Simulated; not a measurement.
## GdZnPO: molecular dynamics (part 1 of 8)

- system: GdZnPO (disordered cell, 16 atoms in the cell)
- method: DFT PBE, scalar-relativistic, plane waves, PAW, spin-polarised

The structure derives from a Materials Project entry. It belongs to a series of runs on one base structure; here: melt, thermostat set to 3300 K. Figures and captions count atoms from 1; the log counts them from 0 in places.

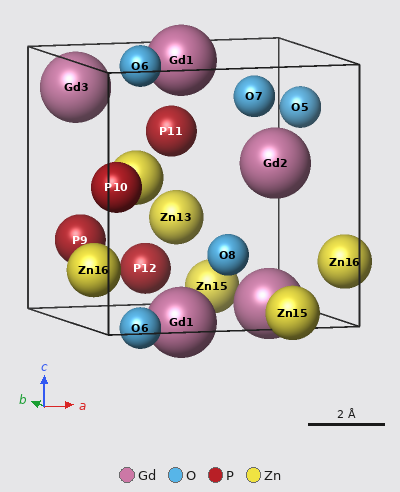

The input geometry (spheres-only view of the cell of the calculation, seen slightly off an axis; atoms are numbered from 1 in the order of the input). An atom can appear more than once, as a periodic image.

### Input file
```yaml
crystal:
  lattice:
    - [6.9371029041, 0.0, 0.0]
    - [0.0, 6.9371029041, 0.0]
    - [0.0, 0.0, 6.9371029041]
  atoms:
    - { symbol: Gd, position: [0.4003940894, 0.344823341, 1.0005669652], spin: 7.45 }
    - { symbol: Gd, position: [0.7906505173, 0.3924909343, 0.5906928377], spin: 7.45 }
    - { symbol: Gd, position: [0.1489888523, -0.126745417, 0.8521413163], spin: 7.45 }
    - { symbol: Gd, position: [0.8166120754, 0.5501790953, 0.0380713684], spin: 7.45 }
    - { symbol: O, position: [0.9537296897, 0.5892641433, 0.7793535824] }
    - { symbol: O, position: [0.1765424294, 0.1541185153, 0.0054345453] }
    - { symbol: O, position: [0.6661277862, 0.2646351114, 0.8628480913] }
    - { symbol: O, position: [0.4946671611, 0.0561059862, 0.2845037802] }
    - { symbol: P, position: [0.0974837781, 0.6540006776, 0.2941681893] }
    - { symbol: P, position: [0.0691112712, 0.1166264954, 0.5496692283] }
    - { symbol: P, position: [0.4493250343, 0.6198516959, 0.7008878299] }
    - { symbol: P, position: [0.4283334183, 0.8773655349, 0.1518207261] }
    - { symbol: Zn, position: [0.4713571422, 0.6267692811, 0.3709493769] }
    - { symbol: Zn, position: [0.2377198411, 0.3962524469, 0.5530794415] }
    - { symbol: Zn, position: [0.7355435072, 1.0053633478, 0.0601588308] }
    - { symbol: Zn, position: [0.9963639138, 0.1706572638, 0.2309443902] }
basis:
  ecutwfc: 420
kpoints:
  mp_grid: { grid: [1, 1, 1] }
hamiltonian:
  xc: pbe
scf:
  occupations: { method: gaussian, width: 0.1 }
  lower_state_search: "off"
  convergence: { dr2_threshold: 1.0e-06 }
output:
  forces: true
  stress: true
  eigenvalues: true
  populations: true
magnetization:
  spin_polarized: true
md:
  timestep: 2.0
  n_steps: 240
  ensemble: nvt_langevin
  friction: 0.04
  temperature: 3300
  initial_velocities: maxwell_boltzmann
  seed: 512913
```

Run as:
```bash
dft run input.yaml --threads 8 --pin off --max-ram 14336MiB --backend cpu --events-out ev --progress --plain --runs-dir out
```

### The program's output
```
Warning: md: disabling space-group detection — thermal motion breaks the input geometry's symmetry, so no spatial operation reduces the k-mesh or symmetrises the density; time reversal is kept, so that k and −k are solved as one point where they differ and the mesh holds both, and exact exchange and, on two spinor components, a DFT+U term hold to it where the run has them: on two components no moment then forms, and a state that bears one, which a typed moment (crystal.atoms[].spin; refused beside efield: under a hybrid functional) reaches, can lie lower, under hf by electronvolts; crystal.symmetry.detect: false (a key that needs symmetry detection or time reversal refuses this as the deck is read) with time_reversal: false beside it drops time reversal too
Warning: scf.convergence.dr2_threshold = 1e-6 eV is looser than this run's default, which is 1e-7 eV or tighter. The error in the forces grows as the threshold's square root, so leave the key out unless less accurate forces are enough
Warning: output.stress: scf.convergence.dr2_threshold = 1e-6 eV is looser than the 1.6e-9 eV advised for a printed stress (1e-10 eV for each atom of the cell: 16). What an SCF threshold leaves in a stress goes as its square root, and in the free energy as the threshold itself, and one threshold admits the most on a small cell: of the crystals measured, under no hybrid functional and no lock of the moments, on runs that ended without the residual-converged pass, on stresses that held no estimate of that error, the worst erred by over 100 MPa in a component at 1e-7 eV an atom and by under 5 at 1e-10. Set scf.convergence.dr2_threshold to 1.6e-9 eV or tighter. The threshold is an SCF's pass mark: one that does not reach it within its budget of iterations ends unconverged, or closes short of it on a stop that the run arms, and scf.convergence.dr2_threshold's page says what that costs each kind of run
Gd: projections on atomic orbitals take those of the free atom [Kr 4d10] 4f7 5s2 5p6 5d1 6s2, of charge +0.00 (hamiltonian.pseudopotentials.projection_atoms); the dataset's partial waves leave at most 2.5e-4 of an orbital's norm unspanned inside its sphere
Engine: dft, aarch64-unknown-linux-gnu
Pseudopotentials: kind: paw
Pseudopotential: Gd, paw, valence charge 18, recommended cutoff 420 eV (normal), Gd.paw
Pseudopotential: O, paw, valence charge 6, recommended cutoff 420 eV (normal), O.paw
Pseudopotential: P, paw, valence charge 5, recommended cutoff 420 eV (normal), P.paw
Pseudopotential: Zn, paw, valence charge 12, recommended cutoff 420 eV (normal), Zn.paw
Functional definition: PBE
  parameter kappa = 0.804
  parameter beta = 0.06672455060314922
  exchange = pbe_x(kappa = kappa, mu = beta*pi^2/3)
  correlation = pbe_c(beta = beta)
Crystal: 16 atoms, lattice volume = 333.837 Å³
Basis set: ecut = 420 eV, 6619 PW (Γ), exchange–correlation on 96×96×96 points (8 copies of the dense FFT grid, shifted against one another)
Bands: 117, of which v1, the nominal top of the filled ones, is band 82 counted from 1 (81 counted from 0)
Symmetry: 1 space group operations
k-points: 1
Non-local potential: Gd, projectors of the file, l = 0: 3, l = 1: 2, l = 2: 2, l = 3: 3
Non-local potential: O, projectors of the file, l = 0: 2, l = 1: 2, l = 2: 1
Non-local potential: P, projectors of the file, l = 0: 2, l = 1: 2, l = 2: 2
Non-local potential: Zn, projectors of the file, l = 0: 2, l = 1: 2, l = 2: 3, l = 3: 1
PAW form: soft (Blöchl's): semilocal exchange-correlation on the pseudo side does not see the compensation charge
PAW one-centre angular grid: Gd, 590 points (default); XC on 64 Gauss nodes
PAW one-centre angular grid: O, 110 points (default); XC on 64 Gauss nodes
PAW one-centre angular grid: P, 110 points (default); XC on 64 Gauss nodes
PAW one-centre angular grid: Zn, 590 points (default); XC on 64 Gauss nodes
Initial density: superposition of atomic densities (chi_scale 0.1, normalization cell, long waves kept (reshape's long-wave potential 0.25 eV rms))
Starting moments: Σ|m| = 29.8 μB on 4 of 16 sites
Initial wavefunctions: pseudopotential atomic-orbital guess
Functional: x = pbe(κ = 0.804, μ = 0.2195149727645171), c = pbe(β = 0.06672455060314922)
SCF iter   1: F=—  HF=-55932.084936 eV  |F-HF|=—  |Δ(HF+E_count)|=         —  Δρ=3.54e-1 (↑1.80e-1 ↓3.54e-1)  dr2=1.22e3  dr2_m=6.12e1  M=14.236 μB ∫|m|=14.553 μB  β_m=0.03  ethr=3.10e-3  ⟨swp⟩=8.0  Hψ=1041  notcnv=0
Mixer restart at iter 1: flushing history
preconditioner: auto → Kerker (q_TF=auto, 2.423 Å⁻¹)  [metal: Δε(μ)=0.030 eV  Ē_g=9.708 eV  σ=0.100 eV  W_gap=0.17  n_scr=80 (ndim 8)  ℏωp=25.4 eV  f_vac=0.042  D(μ)=28.80/eV (n_scr^D=364)]
spin=Collinear: Kerker preconditioning applied to the charge; magnetization (m = ρ↑ − ρ↓) channel mixes plain (no charge-response kernel on spin).
SCF iter   2: F=—  HF=-55913.699270 eV  |F-HF|=—  |Δ(HF+E_count)|=    1.84e1  Δρ=1.91e-1 (↑1.61e-1 ↓1.91e-1)  dr2=4.11e2  dr2_m=3.70e1  M=21.936 μB ∫|m|=22.411 μB  β_m=0.04  ethr=3.10e-3  ⟨swp⟩=3.5  Hψ=478  notcnv=0  defer=40
Mixer restart at iter 2: flushing history
SCF iter   3: F=—  HF=-55907.862969 eV  |F-HF|=—  |Δ(HF+E_count)|=    5.84e0  Δρ=1.67e-1 (↑1.47e-1 ↓1.67e-1)  dr2=2.90e2  dr2_m=4.16e1  M=23.045 μB ∫|m|=24.329 μB  β_m=0.01  ethr=3.10e-3  ⟨swp⟩=3.5  Hψ=462  notcnv=0  defer=39
Mixer restart at iter 3: flushing history
SCF iter   4: F=—  HF=-55906.229455 eV  |F-HF|=—  |Δ(HF+E_count)|=    1.63e0  Δρ=1.41e-1 (↑1.40e-1 ↓1.41e-1)  dr2=1.49e2  dr2_m=4.46e1  M=25.744 μB ∫|m|=26.493 μB  β_m=0.01  ethr=3.10e-3  ⟨swp⟩=2.5  Hψ=257  notcnv=0  defer=36
Mixer restart at iter 4: flushing history
SCF iter   5: F=—  HF=-55905.529290 eV  |F-HF|=—  |Δ(HF+E_count)|=   7.00e-1  Δρ=1.37e-1 (↑1.37e-1 ↓1.27e-1)  dr2=1.04e2  dr2_m=4.39e1  M=26.186 μB ∫|m|=26.962 μB  β_m=0.15  ethr=3.10e-3  ⟨swp⟩=1.5  Hψ=244  notcnv=0  defer=36
Mixer restart at iter 5: flushing history
SCF iter   6: F=—  HF=-55904.288826 eV  |F-HF|=—  |Δ(HF+E_count)|=    1.24e0  Δρ=1.31e-1 (↑1.19e-1 ↓1.31e-1)  dr2=5.47e1  dr2_m=4.31e1  M=27.870 μB ∫|m|=28.461 μB  β_m=0.17  ethr=3.10e-3  ⟨swp⟩=2.5  Hψ=258  notcnv=0  defer=32
Mixer restart at iter 6: flushing history
SCF iter   7: F=—  HF=-55902.901387 eV  |F-HF|=—  |Δ(HF+E_count)|=    1.39e0  Δρ=1.16e-1 (↑9.99e-2 ↓1.16e-1)  dr2=4.07e1  dr2_m=3.24e1  M=27.980 μB ∫|m|=28.515 μB  β_m=0.31  ethr=3.10e-3  ⟨swp⟩=2.0  Hψ=267  notcnv=0  defer=32
Mixer restart at iter 7: flushing history
SCF iter   8: F=—  HF=-55900.549735 eV  |F-HF|=—  |Δ(HF+E_count)|=    2.35e0  Δρ=8.71e-2 (↑7.17e-2 ↓8.71e-2)  dr2=2.85e1  dr2_m=1.73e1  M=27.975 μB ∫|m|=28.377 μB  β_m=0.47  ethr=3.10e-3  ⟨swp⟩=3.0  Hψ=405  notcnv=0  defer=32
Mixer restart at iter 8: flushing history
SCF iter   9: F=—  HF=-55898.144723 eV  |F-HF|=—  |Δ(HF+E_count)|=    2.41e0  Δρ=5.42e-2 (↑4.20e-2 ↓5.42e-2)  dr2=1.98e1  dr2_m=5.88e0  M=27.942 μB ∫|m|=28.211 μB  β_m=1.00  ethr=3.10e-3  ⟨swp⟩=2.0  Hψ=376  notcnv=0  defer=32
SCF iter  10: F=—  HF=-55896.473050 eV  |F-HF|=—  |Δ(HF+E_count)|=    1.67e0  Δρ=2.15e-2 (↑1.08e-2 ↓2.15e-2)  dr2=6.73e0  dr2_m=3.09e-1  M=27.947 μB ∫|m|=28.100 μB  β_m=0.30  ethr=3.10e-3  ⟨swp⟩=3.5  Hψ=415  notcnv=0  defer=32
Mixer restart at iter 10: flushing history
spin-set hold released at iteration 10 (site moments contracting): the magnetisation degrees of freedom join the quasi-Newton model from the next iteration; the mixer history was flushed
SCF iter  11: F=—  HF=-55901.608145 eV  |F-HF|=—  |Δ(HF+E_count)|=    5.14e0  Δρ=1.63e-2 (↑8.65e-3 ↓1.63e-2)  dr2=3.61e0  dr2_m=1.93e-1  M=27.999 μB ∫|m|=28.200 μB  β_m=0.63  ethr=3.10e-3  ⟨swp⟩=3.0  Hψ=433  notcnv=0  defer=33
SCF iter  12: F=—  HF=-55920.450749 eV  |F-HF|=—  |Δ(HF+E_count)|=    1.88e1  Δρ=3.39e-1 (↑2.49e-2 ↓3.39e-1)  dr2=5.32e2  dr2_m=8.30e1  M=21.315 μB ∫|m|=21.795 μB  β_m=0.37  ethr=2.20e-3  ⟨swp⟩=5.0  Hψ=683  notcnv=0  defer=32  recentre
SCF iter  13: F=—  HF=-55906.926401 eV  |F-HF|=—  |Δ(HF+E_count)|=    1.35e1  Δρ=2.26e-2 (↑7.55e-3 ↓2.26e-2)  dr2=3.39e0  dr2_m=2.19e-1  M=28.004 μB ∫|m|=28.337 μB  β_m=0.32  ethr=2.20e-3  ⟨swp⟩=5.5  Hψ=527  notcnv=0  defer=37
SCF iter  14: F=—  HF=-55906.491004 eV  |F-HF|=—  |Δ(HF+E_count)|=   4.35e-1  Δρ=1.93e-2 (↑3.94e-3 ↓1.93e-2)  dr2=2.04e0  dr2_m=2.42e-1  M=28.005 μB ∫|m|=28.331 μB  β_m=0.50  ethr=2.07e-3  ⟨swp⟩=4.5  Hψ=384  notcnv=0  defer=33
SCF iter  15: F=—  HF=-55906.261866 eV  |F-HF|=—  |Δ(HF+E_count)|=   2.29e-1  Δρ=1.57e-2 (↑2.48e-3 ↓1.57e-2)  dr2=1.23e0  dr2_m=1.89e-1  M=28.004 μB ∫|m|=28.306 μB  β_m=0.75  ethr=1.24e-3  ⟨swp⟩=4.0  Hψ=354  notcnv=0  defer=29
SCF iter  16: F=—  HF=-55906.190075 eV  |F-HF|=—  |Δ(HF+E_count)|=   7.18e-2  Δρ=1.23e-2 (↑1.70e-3 ↓1.23e-2)  dr2=8.12e-1  dr2_m=1.04e-1  M=28.003 μB ∫|m|=28.300 μB  β_m=0.84  ethr=7.52e-4  ⟨swp⟩=3.0  Hψ=254  notcnv=0  defer=29
SCF iter  17: F=—  HF=-55906.112869 eV  |F-HF|=—  |Δ(HF+E_count)|=   7.72e-2  Δρ=1.03e-2 (↑1.69e-3 ↓1.03e-2)  dr2=5.60e-1  dr2_m=8.00e-2  M=28.001 μB ∫|m|=28.247 μB  β_m=0.64  ethr=4.95e-4  ⟨swp⟩=3.5  Hψ=369  notcnv=0  defer=29
SCF iter  18: F=—  HF=-55906.075673 eV  |F-HF|=—  |Δ(HF+E_count)|=   3.72e-2  Δρ=8.85e-3 (↑9.06e-4 ↓8.85e-3)  dr2=3.82e-1  dr2_m=6.13e-2  M=28.002 μB ∫|m|=28.285 μB  β_m=0.48  ethr=3.41e-4  ⟨swp⟩=2.5  Hψ=286  notcnv=0  defer=30
SCF iter  19: F=—  HF=-55906.046878 eV  |F-HF|=—  |Δ(HF+E_count)|=   2.88e-2  Δρ=7.42e-3 (↑6.55e-4 ↓7.42e-3)  dr2=2.68e-1  dr2_m=4.36e-2  M=28.002 μB ∫|m|=28.277 μB  β_m=0.19  ethr=2.33e-4  ⟨swp⟩=2.0  Hψ=277  notcnv=0  defer=30
SCF iter  20: F=—  HF=-55905.993298 eV  |F-HF|=—  |Δ(HF+E_count)|=   5.36e-2  Δρ=3.21e-3 (↑8.11e-4 ↓3.21e-3)  dr2=3.96e-2  dr2_m=1.07e-2  M=28.001 μB ∫|m|=28.268 μB  β_m=0.53  ethr=1.63e-4  ⟨swp⟩=3.0  Hψ=426  notcnv=0  defer=30
SCF iter  21: F=—  HF=-55905.987455 eV  |F-HF|=—  |Δ(HF+E_count)|=   5.84e-3  Δρ=7.30e-4 (↑6.71e-4 ↓7.30e-4)  dr2=1.39e-2  dr2_m=2.13e-4  M=28.001 μB ∫|m|=28.267 μB  β_m=0.56  ethr=2.42e-5  ⟨swp⟩=2.0  Hψ=397  notcnv=0  defer=30
SCF iter  22: F=—  HF=-55905.985708 eV  |F-HF|=—  |Δ(HF+E_count)|=   1.75e-3  Δρ=4.34e-4 (↑3.07e-4 ↓4.34e-4)  dr2=1.86e-3  dr2_m=2.19e-4  M=28.001 μB ∫|m|=28.261 μB  β_m=0.75  ethr=8.50e-6  ⟨swp⟩=2.0  Hψ=276  notcnv=0  defer=30
SCF iter  23: F=—  HF=-55905.986306 eV  |F-HF|=—  |Δ(HF+E_count)|=   5.99e-4  Δρ=2.70e-4 (↑2.55e-4 ↓2.70e-4)  dr2=1.20e-3  dr2_m=2.61e-5  M=28.001 μB ∫|m|=28.261 μB  β_m=0.75  ethr=1.14e-6  ⟨swp⟩=2.0  Hψ=396  notcnv=0  defer=30
SCF iter  24: F=—  HF=-55905.986389 eV  |F-HF|=—  |Δ(HF+E_count)|=   8.24e-5  Δρ=2.70e-4 (↑1.57e-4 ↓2.70e-4)  dr2=6.56e-4  dr2_m=1.58e-5  M=28.001 μB ∫|m|=28.255 μB  β_m=0.66  ethr=7.33e-7  ⟨swp⟩=2.0  Hψ=385  notcnv=0  defer=30
SCF iter  25: F=—  HF=-55905.986270 eV  |F-HF|=—  |Δ(HF+E_count)|=   1.19e-4  Δρ=5.64e-5 (↑5.21e-5 ↓5.64e-5)  dr2=8.68e-5  dr2_m=9.37e-7  M=28.001 μB ∫|m|=28.257 μB  β_m=0.73  ethr=4.00e-7  ⟨swp⟩=2.0  Hψ=380  notcnv=0  defer=30
SCF iter  26: F=—  HF=-55905.986287 eV  |F-HF|=—  |Δ(HF+E_count)|=   1.66e-5  Δρ=3.95e-5 (↑3.95e-5 ↓3.78e-5)  dr2=4.06e-5  dr2_m=4.37e-7  M=28.001 μB ∫|m|=28.258 μB  β_m=0.71  ethr=5.29e-8  ⟨swp⟩=2.0  Hψ=320  notcnv=0  defer=30
SCF iter  27: F=—  HF=-55905.986295 eV  |F-HF|=—  |Δ(HF+E_count)|=   7.72e-6  Δρ=3.84e-5 (↑3.10e-5 ↓3.84e-5)  dr2=1.96e-5  dr2_m=2.51e-7  M=28.001 μB ∫|m|=28.259 μB  β_m=0.61  ethr=2.47e-8  ⟨swp⟩=2.0  Hψ=364  notcnv=0  defer=30
SCF iter  28: F=—  HF=-55905.986295 eV  |F-HF|=—  |Δ(HF+E_count)|=   4.17e-7  Δρ=2.39e-5 (↑1.65e-5 ↓2.39e-5)  dr2=9.57e-6  dr2_m=1.35e-7  M=28.001 μB ∫|m|=28.259 μB  β_m=0.53  ethr=1.20e-8  ⟨swp⟩=2.0  Hψ=363  notcnv=0  defer=30
SCF iter  29: F=—  HF=-55905.986295 eV  |F-HF|=—  |Δ(HF+E_count)|=   6.55e-8  Δρ=9.19e-6 (↑8.43e-6 ↓9.19e-6)  dr2=2.88e-6  dr2_m=3.23e-8  M=28.001 μB ∫|m|=28.259 μB  β_m=0.57  ethr=5.83e-9  ⟨swp⟩=2.0  Hψ=383  notcnv=0  defer=30
SCF iter  30: F=—  HF=-55905.986295 eV  |F-HF|=—  |Δ(HF+E_count)|=   4.81e-7  Δρ=6.36e-6 (↑5.77e-6 ↓6.36e-6)  dr2=1.55e-6  dr2_m=1.19e-8  M=28.001 μB ∫|m|=28.259 μB  β_m=0.78  ethr=1.76e-9  ⟨swp⟩=2.0  Hψ=265  notcnv=0  defer=30
SCF iter  31: F=-55905.986296 eV  HF=-55905.986296 eV  |F-HF|=3.62e-7  |Δ(HF+E_count)|=   4.95e-7  Δρ=5.10e-6 (↑4.97e-6 ↓5.10e-6)  dr2=7.67e-7  dr2_m=1.33e-9  M=28.001 μB ∫|m|=28.259 μB  ethr=6.10e-10  ⟨swp⟩=15.5  Hψ=1282  notcnv=0
SCF 1 converged in 31 iterations: F = -55905.986296 eV  dr2 = 7.67e-7
  greatest PAW one-centre occupation: 0.999 electrons in one spin orbital (limit 2), on the Gd atom at site 0 (counted from 0), in its partial waves of l = 0
md step     0: t =     0.00 fs  T =  3093.7 K  F+E_penalty+E_count = -55905.98629560 eV  E_kin = 6.398370 eV  P_inst = 3.4749 GPa  (31 SCF iters)
Initial density: handed on by an earlier stage of this run
Starting moments: Σ|m| = 29.8 μB on 4 of 16 sites; this step starts from the density that it was given
Initial wavefunctions: those handed on with the density
iter 1 solved again at ethr=2.39e-5 eV; its pass at ethr=3.10e-3 eV (dr2=3.91e-2 eV) is discarded
SCF iter   1: F=—  HF=-55905.894851 eV  |F-HF|=—  |Δ(HF+E_count)|=         —  Δρ=8.31e-3 (↑7.26e-3 ↓8.31e-3)  dr2=4.00e-2  dr2_m=1.75e-1  M=28.001 μB ∫|m|=28.261 μB  β_m=0.30  ethr=2.39e-5  ⟨swp⟩=2.0  Hψ=1126  notcnv=0
preconditioner: auto → Resta (q_TF=auto, 2.423 Å⁻¹)  ε∞=6.8  [insulator: Δε(μ)=0.400 eV  Ē_g=10.571 eV  σ=0.100 eV  W_gap=1.00  n_scr=80 (ndim 8)  ℏωp=25.4 eV  f_vac=0.074  D(μ)=0.29/eV (n_scr^D=0)  ε∞_Penn≈6.8]
spin=Collinear: Resta preconditioning applied to the charge; magnetization (m = ρ↑ − ρ↓) channel mixes plain (no charge-response kernel on spin).
SCF iter   2: F=—  HF=-55905.918899 eV  |F-HF|=—  |Δ(HF+E_count)|=   2.40e-2  Δρ=5.96e-3 (↑5.21e-3 ↓5.96e-3)  dr2=1.49e-2  dr2_m=9.17e-2  M=28.001 μB ∫|m|=28.260 μB  β_m=0.65  ethr=2.39e-5  ⟨swp⟩=2.0  Hψ=328  notcnv=0
SCF iter   3: F=—  HF=-55905.953952 eV  |F-HF|=—  |Δ(HF+E_count)|=   3.51e-2  Δρ=1.50e-3 (↑1.48e-3 ↓1.50e-3)  dr2=2.50e-2  dr2_m=8.29e-4  M=28.001 μB ∫|m|=28.261 μB  β_m=0.53  ethr=9.06e-6  ⟨swp⟩=2.0  Hψ=437  notcnv=0
SCF iter   4: F=—  HF=-55905.949690 eV  |F-HF|=—  |Δ(HF+E_count)|=   4.26e-3  Δρ=1.66e-4 (↑1.31e-4 ↓1.66e-4)  dr2=2.40e-4  dr2_m=1.89e-5  M=28.001 μB ∫|m|=28.262 μB  β_m=0.68  ethr=9.06e-6  ⟨swp⟩=2.0  Hψ=394  notcnv=0
SCF iter   5: F=—  HF=-55905.949719 eV  |F-HF|=—  |Δ(HF+E_count)|=   2.92e-5  Δρ=1.57e-4 (↑9.08e-5 ↓1.57e-4)  dr2=2.41e-4  dr2_m=6.20e-6  M=28.001 μB ∫|m|=28.261 μB  β_m=0.59  ethr=1.46e-7  ⟨swp⟩=2.0  Hψ=398  notcnv=0
SCF iter   6: F=—  HF=-55905.949668 eV  |F-HF|=—  |Δ(HF+E_count)|=   5.10e-5  Δρ=4.15e-5 (↑3.05e-5 ↓4.15e-5)  dr2=2.71e-5  dr2_m=4.66e-7  M=28.001 μB ∫|m|=28.262 μB  β_m=0.68  ethr=1.46e-7  ⟨swp⟩=2.0  Hψ=396  notcnv=0
SCF iter   7: F=—  HF=-55905.949670 eV  |F-HF|=—  |Δ(HF+E_count)|=   1.98e-6  Δρ=1.76e-5 (↑1.63e-5 ↓1.76e-5)  dr2=6.61e-6  dr2_m=9.23e-8  M=28.001 μB ∫|m|=28.262 μB  β_m=0.82  ethr=1.65e-8  ⟨swp⟩=2.0  Hψ=296  notcnv=0
SCF iter   8: F=—  HF=-55905.949673 eV  |F-HF|=—  |Δ(HF+E_count)|=   3.00e-6  Δρ=2.31e-5 (↑1.87e-5 ↓2.31e-5)  dr2=5.77e-6  dr2_m=6.51e-8  M=28.001 μB ∫|m|=28.262 μB  β_m=0.66  ethr=4.03e-9  ⟨swp⟩=2.0  Hψ=433  notcnv=0
SCF iter   9: F=-55905.949672 eV  HF=-55905.949672 eV  |F-HF|=1.16e-7  |Δ(HF+E_count)|=   9.69e-7  Δρ=4.46e-6 (↑3.70e-6 ↓4.46e-6)  dr2=4.16e-7  dr2_m=5.69e-9  M=28.001 μB ∫|m|=28.262 μB  ethr=6.10e-10  ⟨swp⟩=6.5  Hψ=1202  notcnv=0
SCF 2 converged in 9 iterations: F = -55905.949672 eV  dr2 = 4.16e-7
[... from here on the iterations of each SCF are left out, up to the last one ...]
md step     1: t =     2.00 fs  T =  3524.6 K  F+E_penalty+E_count = -55905.94967179 eV  E_kin = 7.289340 eV  P_inst = 3.8870 GPa  (9 SCF iters)
[... from here on the SCF iterations and repeated set-up lines of each step are left out, up to the last step ...]
SCF 3 converged in 9 iterations: F = -55905.800823 eV  dr2 = 5.05e-7
md step     2: t =     4.00 fs  T =  3190.6 K  F+E_penalty+E_count = -55905.80082252 eV  E_kin = 6.598694 eV  P_inst = 3.8106 GPa  (9 SCF iters)
SCF 4 converged in 10 iterations: F = -55905.571680 eV  dr2 = 2.48e-7
```

Run time: the PBE dynamics run behind this (16 atoms in its input) took 7.5 min on 8 threads of Arm Neoverse V1, with a peak memory of 0.82 GiB. The host was shared with other jobs. The program was a development build.
